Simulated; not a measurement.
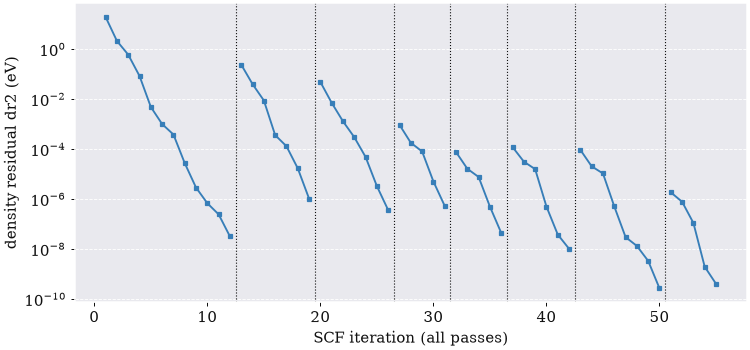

The plot shows the SCF iterations of a calculation: density residual dr2. Each stretch between dotted lines is the SCF of one geometry step of a relaxation. Pass 8 re-solves the same geometry on a plane-wave basis chosen afresh for the new cell.

LaY3Br4O4 (12 atoms in the cell), run with an electronic-structure code.

```
crystal:
  lattice:
    - [3.9072226609, 0.0, 0.0]
    - [0.0, 3.9119412296, 9.179437201]
    - [0.0, -3.9119412296, 9.179437201]
  atoms:
    - { symbol: Br, position: [0.5, 0.1528574978, 0.1528574978] }
    - { symbol: Br, position: [0.5, 0.6543182894, 0.6543182894] }
    - { symbol: Br, position: [0.0, 0.1107518216, 0.579606801] }
    - { symbol: Br, position: [0.0, 0.579606801, 0.1107518216] }
    - { symbol: "Y", position: [0.5, 0.441558938, 0.441558938] }
    - { symbol: "Y", position: [0.0, 0.3117671793, 0.8119151571] }
    - { symbol: "Y", position: [0.0, 0.8119151571, 0.3117671793] }
    - { symbol: La, position: [0.5, 0.9304447059, 0.9304447059] }
    - { symbol: O, position: [0.5, 0.2556173334, 0.7478357677] }
    - { symbol: O, position: [0.5, 0.7478357677, 0.2556173334] }
    - { symbol: O, position: [0.0, 0.5019111477, 0.5019111477] }
    - { symbol: O, position: [0.0, 0.001415361, 0.001415361] }
basis:
  ecutwfc: 420
kpoints:
  mp_grid: { grid: [6, 4, 4] }
hamiltonian:
  xc: pbe
  hubbard: { sites: [{ species: La, l: f, u_eff: 40.0 }] }
scf:
  occupations: { method: gaussian, width: 0.02 }
  max_iter: 50
output:
  forces: true
  eigenvalues: true
  stress: true
relax:
  adjacent_minimum: "off"
  f_tol: 0.01
  max_steps: 50
  cell: { stress_tol: 0.1 }
```

Command:
```bash
dft run input.yaml --threads 8 --pin off --max-ram 14336MiB --backend cpu --events-out ev --progress --plain --runs-dir out
```

Question: Was self-consistency reached?

Answer: Converged, in 55 iterations in all. There are 8 passes, of 12, 7, 7, 5, 5, 6, 8 and 5 iterations. In pass 1, the residual falls at every step. The first pass is the longest because it starts from scratch; later ones start from the previous geometry's density. The relaxation met its thresholds.

Question: Is anything amiss with this input?

Answer: The input holds a fault (an enormous or negative U). The SCF closed all the same, which doesn't make the results meaningful for the real system.

Cost: the run behind this (12 atoms in its input) took 69 s (wall time) on 8 threads of Arm Neoverse V2, with a peak memory of 1.7 GiB. The host was shared, and the program was a development build.
